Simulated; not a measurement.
# Run report: C$_{2}$H$_{4}$MgO, single-point calculation

System: C$_{2}$H$_{4}$MgO.
Method: RKS PBE-D4/def2-TZVPP.

The geometry comes from this level: PBE0-D4/def2-TZVP.

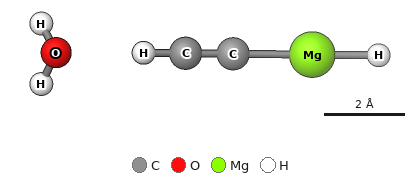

**Figure 1.** The structure (ball-and-stick view, seen on its broad side). Sticks mark near contacts. Bond lengths as drawn: C–C 1.22 Å, C–H 1.07 Å, C–Mg 2.02 Å, H–Mg 1.70 Å and H–O 0.96 Å.

Summary

```tsv
quantity	value
outcome	converged
total energy	−9621.7968 eV
mean-field energy	−9621.7080 eV
dispersion energy	−0.0888 eV
SCF solution under orbital rotations	stable
hardware	2 threads of AMD EPYC 7571, 11 GiB of memory available, shared host
wall time	4.4 s (CPU time 8.2 s)
peak memory	0.37 GiB
```

Input file
```yaml
crystal:
  periodic: [false, false, false]
  atoms:
    - {symbol: C, position_ang: [0.086419, -1.090367, -1.026970]}
    - {symbol: C, position_ang: [0.212332, -0.247000, -0.159838]}
    - {symbol: O, position_ang: [0.234767, 2.092316, 2.122122]}
    - {symbol: Mg, position_ang: [-0.088781, -2.497166, -2.460244]}
    - {symbol: H, position_ang: [-0.021059, 2.936817, 1.743838]}
    - {symbol: H, position_ang: [-0.419647, 1.910043, 2.800536]}
    - {symbol: H, position_ang: [0.317748, 0.498841, 0.604782]}
    - {symbol: H, position_ang: [-0.244487, -3.678446, -3.667020]}
basis:
  gaussian: {orbitals: def2-TZVPP}
hamiltonian: {xc: pbe, dispersion: d4}
```

Run as:
```bash
dft run in.yaml --threads 2 --pin off --events-out ev --progress --plain --max-ram 4352MiB
```

What the program printed
```
Functional definition: PBE
  name "PBE"
  cite "Perdew, Burke & Ernzerhof, Phys. Rev. Lett. 77, 3865 (1996) doi:10.1103/PhysRevLett.77.3865"
  parent pbe
  parameter kappa = 0.804
  parameter beta = 0.06672455060314922
  exchange = pbe_x(kappa = kappa, mu = beta*pi^2/3)
  correlation = pbe_c(beta = beta)
1035 factors; their error is unknown
mean field evaluation 1: about -9607.3207 eV, gradient 8.1e1 eV
mean field evaluation 2: about -9518.4244 eV, gradient 1.8e2 eV
mean field evaluation 4: about -9617.9255 eV, gradient 3.9e1 eV
mean field evaluation 8: about -9621.7212 eV, gradient 2.0e-1 eV
mean field evaluation 16: about -9621.7079 eV, gradient 2.7e-4 eV
mean field -9621.70791267 eV, -353.5912439628 hartree, gradient 5.8e-5 eV, S^2 0.000000; 0 other end points of the search recorded, 0 dependent functions left out
reference -9621.70796776 eV, -353.5912459873 hartree; 18, 18 occupied and 163, 163 virtual orbitals, 1035 factors
Total energy: -9621.79680225 eV, -353.5945105947 hartree
```
